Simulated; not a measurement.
GaSb

The calculation's input:

```
crystal:
  lattice:
    - [-2.73515, 2.73515, 1.6156]
    - [2.73515, -2.73515, 1.6156]
    - [2.73515, 2.73515, -1.6156]
  atoms:
    - { symbol: Ga, position: [0.25, 0.75, 0.5] }
    - { symbol: Sb, position: [0.0, 0.0, 0.0] }
basis:
  ecutwfc: 420
kpoints:
  mp_grid: { grid: [16, 16, 16] }
hamiltonian:
  xc: lda
  pseudopotentials: { kind: paw, paw: { folder: soft_1 } }
scf:
  occupations: { method: gaussian, width: 0.15 }
output:
  forces: true
  stress: true
  eigenvalues: true
  write_density: true
  write_potential: true
  elf: true
  volumetric_format: npy
```

Run with:

```sh
dft run input.yaml --threads 1 --pin off --max-ram 2048MiB --backend cpu --events-out ev --progress --plain --runs-dir out
```

Below, planes, directions and counts refer to the conventional cell (a = 5.47 Å, b = 5.47 Å, c = 3.23 Å, α = 90.00°, β = 90.00°, γ = 90.00°).

Space group I-4m2; a structure from a database of computed crystals, not necessarily the ambient phase; computed pressure about −4 GPa in this cell; PAW files of the earlier set (soft_1).

All numbers below come from DFT LDA, scalar-relativistic, plane waves, PAW.

**What can the converged valence pseudo-density and electron localisation function tell about the bonding?**

Ga–Sb (2.85 Å): ρ is about 0.29 e/Å³ halfway; the ELF reaches about 0.60 near the midpoint.

**Metal or insulator at this level of theory?**

It is gapless in this calculation (a metal or semimetal).

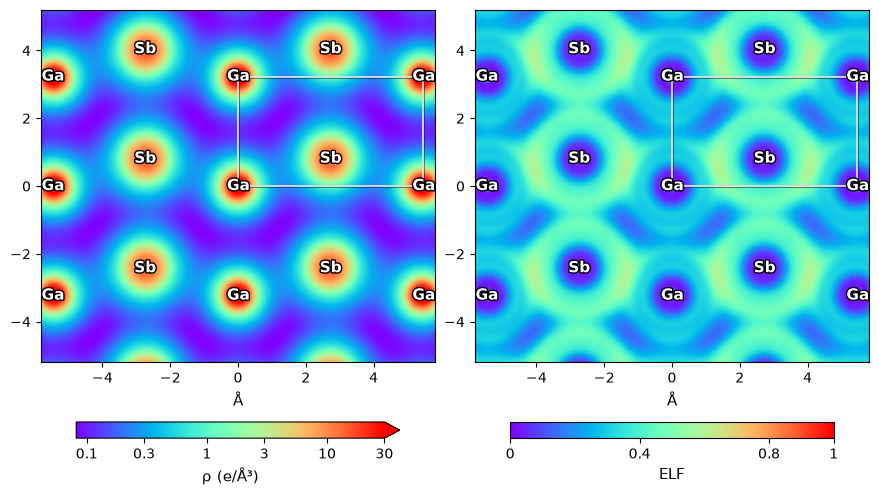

Computed valence pseudo-density and electron localisation function on the (010) plane of the conventional cell, in this order. 

The density is the valence pseudo-density of a PAW calculation; it isn't the true density close to the nuclei.

Timing: a run of the LDA single point behind this (2 atoms in its input) took 11 s (wall time) on one thread of AMD EPYC 9R45 (Zen 5), with a peak memory of 0.64 GiB. The host was shared, and the program was a development build.
